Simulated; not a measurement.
**GdMg (Pm-3m): relaxations under a series of pressures from a Python script**

How does GdMg (Pm-3m) give way under pressure? The task is relaxations under a series of pressures, for GdMg (Pm-3m).

All numbers are computed with an electronic-structure code through its Python package. Level of theory: DFT PBEsol, plane waves, PAW.

**1. The structure**

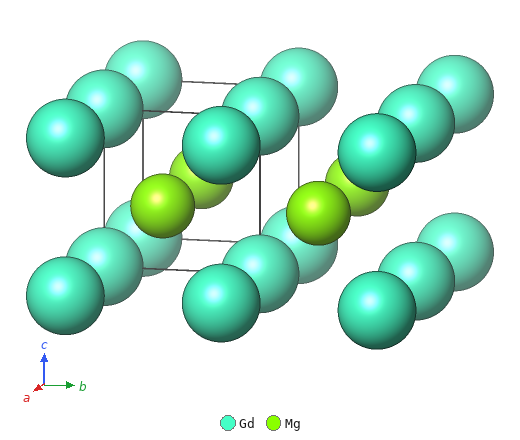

The starting structure, viewed slightly off an axis; gadolinium teal, magnesium green. 2×2×1 cells are drawn. Atoms on cell faces are repeated.

No structure file is read: the coordinates are typed or built in the script.

**2. The script**

gdmg.py reads:

```python
# -*- coding: utf-8 -*-
"""Volume and enthalpy of GdMg against pressure."""

import dft as az
import numpy as np
import pandas as pd

def edges_and_angles(cell):
    cell = np.asarray(cell)
    a, b, c = np.linalg.norm(cell, axis=1)
    cosines = cell[1] @ cell[2] / (b * c), cell[0] @ cell[2] / (a * c), cell[0] @ cell[1] / (a * b)
    return (a, b, c, *np.degrees(np.arccos(cosines)))

lattice = az.Lattice.of(
    [3.824, 0.0, 0.0],
    [0.0, 3.824, 0.0],
    [0.0, 0.0, 3.824],
)
sites = [
    ("Gd", [0.0, 0.0, 0.0]),
    ("Mg", [0.5, 0.5, 0.5]),
]
structure = az.Crystal(lattice=lattice)
for symbol, position in sites:
    structure = structure.atom(symbol, position)
structure = structure.moments(Gd=9.1)

setup = (
    structure.calculation()
    .spin(az.SpinTreatment.COLLINEAR)  # two spin channels
    .occupations(az.OccupationsMethod.FERMI_DIRAC, width=0.15)
    .kpoints(8, center="gamma")
    .functional(az.Functional.PBESOL)
)

# H = F + PV, with 1 GPa A^3 = 1/160.21766 eV
rows = []
for pressure in [0, 2, 4, 6, 8]:
    outcome = setup.relax(cell=True, pressure=pressure, force_tolerance=0.02, max_steps=100).run()
    cell = outcome.lattice.cell_ang
    n_atoms = len(outcome.lattice.sites)
    volume = abs(np.linalg.det(cell)) / n_atoms
    enthalpy = outcome.report["free_energy_ev"] / n_atoms + pressure * volume / 160.21766
    rows.append((pressure, volume, enthalpy, *edges_and_angles(cell)))
    print(f"{pressure} GPa done: {volume:.4f} A^3/atom")

table = pd.DataFrame(rows, columns=["P_GPa", "V_A3_atom", "H_eV_atom", "a", "b", "c", "alpha", "beta", "gamma"])
print(table.round(4).to_string(index=False))
p, v = np.array([row[0] for row in rows], float), np.array([row[1] for row in rows])
print("mean bulk modulus between rows (GPa):", np.round(-np.diff(p) / np.diff(np.log(v)), 1))
```

**3. The input behind the calls**

The engine receives this input (first run):

```yaml
crystal:
  lattice:
    - [3.824, 0.0, 0.0]
    - [0.0, 3.824, 0.0]
    - [0.0, 0.0, 3.824]
  atoms:
    - { symbol: Gd, position: [0.0, 0.0, 0.0] }
    - { symbol: Mg, position: [0.5, 0.5, 0.5] }
kpoints:
  mp_grid:
    grid: [8, 8, 8]
    shift: [0.0, 0.0, 0.0]
hamiltonian:
  xc: pbesol
magnetization:
  spin_polarized: true
  per_species:
    Gd: 9.1
scf:
  occupations:
    method: fermi_dirac
    width: 0.15
relax:
  f_tol: 0.02
  max_steps: 100
  cell:
    p_target: 0.0
```

**4. The run**

Command:

```bash
$ python gdmg.py
```

Standard output:

```text
DeckWarning: basis.ecutwfc = 420 eV, auto-derived from the records' recommended cutoffs: set by Gd (normal level)
DeckWarning: where an SCF of this run starts from atoms to list the orders of its open shells, Gd (site 0, from 0) starts with 6.64 μB on its 4f shell and 0.64 μB on its 5d shell, in the place of the 9.10 μB that the deck gives it: its open shells can hold no more by Hund's first rule. To start from spheres of the given moment, type scf.initial_density.shell_occupations: []
0 GPa done: 27.3147 A^3/atom
2 GPa done: 25.9999 A^3/atom
4 GPa done: 24.9526 A^3/atom
6 GPa done: 24.0388 A^3/atom
8 GPa done: 23.2725 A^3/atom
 P_GPa  V_A3_atom  H_eV_atom      a      b      c  alpha  beta  gamma
     0    27.3147 -5570.1476 3.7944 3.7944 3.7944   90.0  90.0   90.0
     2    25.9999 -5569.8151 3.7325 3.7325 3.7325   90.0  90.0   90.0
     4    24.9526 -5569.4973 3.6817 3.6817 3.6817   90.0  90.0   90.0
     6    24.0388 -5569.1918 3.6362 3.6362 3.6362   90.0  90.0   90.0
     8    23.2725 -5568.8966 3.5971 3.5971 3.5971   90.0  90.0   90.0
mean bulk modulus between rows (GPa): [40.5 48.6 53.6 61.7]
```

(Warnings from the package without file and line.)

It took 2.1 min on 1 thread of Arm Neoverse V1, shared host; peak memory 0.5 GiB.

**5. The engine's runs**

From the records of these 5 runs:

| run | pressure asked (GPa) | energy from run 1 (meV/atom) | final volume (Å³/atom) | pressure (GPa) | moment (μB/cell) | SCF cycles in all | CPU time (s) |
| --- | --- | --- | --- | --- | --- | --- | --- |
| 1 | 0 | 0.00 | 27.31 | 0.00 | 7.45 | 31 | 23 |
| 2 | 2 | 7.95 | 26.00 | 2.01 | 7.44 | 32 | 23 |
| 3 | 4 | 27.32 | 24.95 | 3.97 | 7.44 | 33 | 24 |
| 4 | 6 | 55.61 | 24.04 | 6.00 | 7.43 | 34 | 24 |
| 5 | 8 | 88.92 | 23.27 | 7.97 | 7.41 | 43 | 30 |

Energies are free energies F = E - TS of the smeared occupations. 

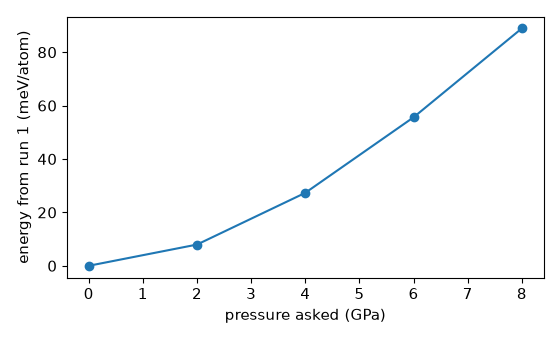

Energy against pressure asked; lines join the points.

**6. Path of the relaxation of run 1**

Step by step:

```
step  E - E(step 1) (eV/cell)  largest force component (eV/Å)  pressure (GPa)  volume (Å³)
   1                   0.0000                          0.0000           -0.83        55.92
   2                  -0.0035                          0.0000           -0.13        54.82
   3                  -0.0036                          0.0000            0.00        54.63
   4                  -0.0034                          0.0000            0.00        54.63
```

Step 1 is the start. Step 4 repeats the geometry before it on a plane-wave basis chosen anew for that cell, so its energy need not be comparable with the rows above.

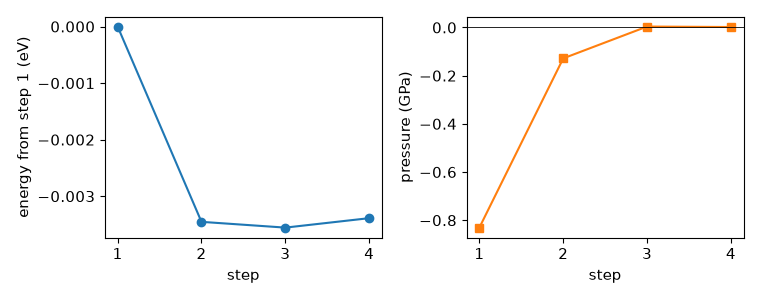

Energy and pressure along the relaxation.

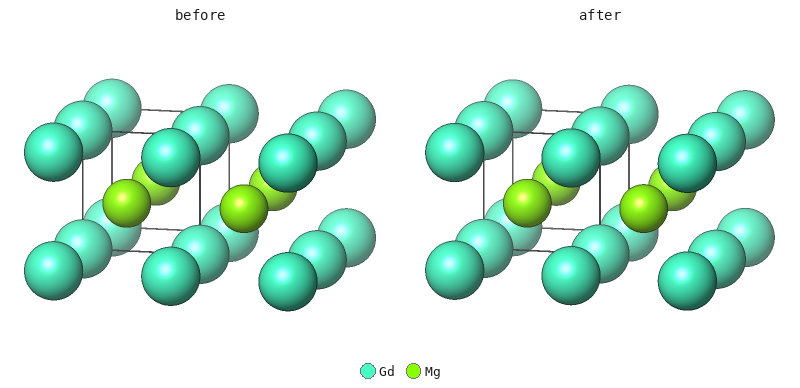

The structure before (left) and after (right) the relaxation, drawn at the same scale. The change is too small to see at this scale.

«Before» is this run's own start.

|  | before | after | change |
| --- | --- | --- | --- |
| a (Å) | 3.824 | 3.794 | -0.8 % |
| b (Å) | 3.824 | 3.794 | -0.8 % |
| c (Å) | 3.824 | 3.794 | -0.8 % |
| volume (Å³/atom) | 27.96 | 27.31 | -2.3 % |
| shortest distance (Å) | 3.312 | 3.286 | -0.8 % |
| space group (0.01 Å) | Pm-3m | Pm-3m | same |

The run keeps the 48 symmetry operations of the start, so it could not have lowered the symmetry.

**7. How the relaxation of run 5 went**

Relaxation path:

| step | E - E(step 1) (eV/cell) | largest force component (eV/Å) | pressure (GPa) | volume (Å³) |
| --- | --- | --- | --- | --- |
| 1 | 0.0000 | 0.0000 | -0.83 | 55.92 |
| 2 | 0.1049 | 0.0000 | 5.94 | 48.13 |
| 3 | 0.1919 | 0.0000 | 8.49 | 46.18 |
| 4 | 0.1735 | 0.0000 | 7.98 | 46.55 |
| 5 | 0.1745 | 0.0000 | 7.97 | 46.55 |

Step 1 is the start. Step 5 repeats the geometry before it on a plane-wave basis chosen anew for that cell, so its energy need not be comparable with the rows above.

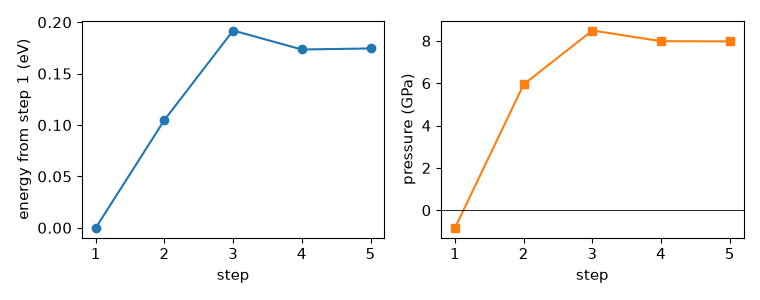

Energy and pressure along the relaxation.

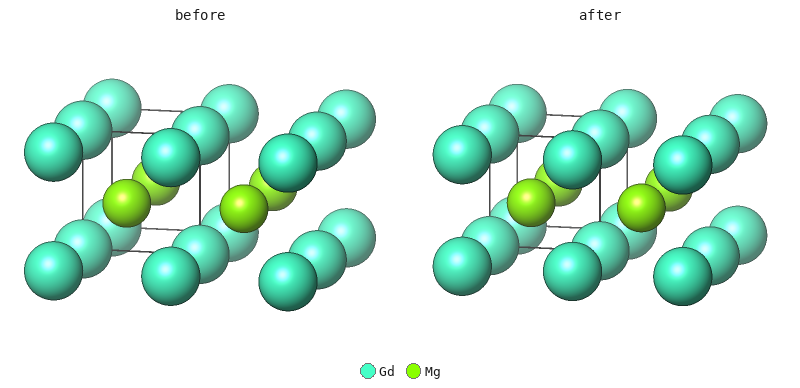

Before and after, at one scale.

«Before» is this run's own start.

|  | before | after | change |
| --- | --- | --- | --- |
| a (Å) | 3.824 | 3.597 | -5.9 % |
| b (Å) | 3.824 | 3.597 | -5.9 % |
| c (Å) | 3.824 | 3.597 | -5.9 % |
| volume (Å³/atom) | 27.96 | 23.27 | -16.8 % |
| shortest distance (Å) | 3.312 | 3.115 | -5.9 % |
| space group (0.01 Å) | Pm-3m | Pm-3m | same |

Forces and stress were held to the start's 48 operations: a distortion of lower symmetry was not tested.

Under a set pressure the enthalpy E + pV is minimised, so E itself may rise.

**8. Outcome**

| quantity | value |
| --- | --- |
| bulk modulus between neighbouring pressures | 40.5 to 61.7 GPa |
| runs compared | 5 |
| range of energy | 88.92 meV/atom |

The crystal stiffens as it is compressed. The volume falls from 27.31 Å³ an atom at 0 GPa to 23.27 at 8 GPa, by 14.8 %. Between 0 and 2 GPa, -V dP/dV is about 41 GPa, a mean over that step. In run 1, over 2 moves the cell shrank by 2.3 % in volume, and the space group stayed Pm-3m. In run 5, the volume shrank by 16.8 % over 3 moves under the 8 GPa asked, and the space group stayed Pm-3m. Open f shells: without a Hubbard U, without spin-orbit coupling; the state reached hangs on the start and needn't be the lowest. At a fixed pressure a relaxation lowers the enthalpy F + PV, while F alone can rise. For a metal this k-point mesh is coarse: on a finer one energies can move by several to tens of meV an atom and pressures by half a GPa or more, differences at one mesh by less. The smearing is wide enough that free energy and stress hold a thermal part of the electrons. Symmetry holds the cell in this phase, so another phase that may be stable under pressure is not reached.
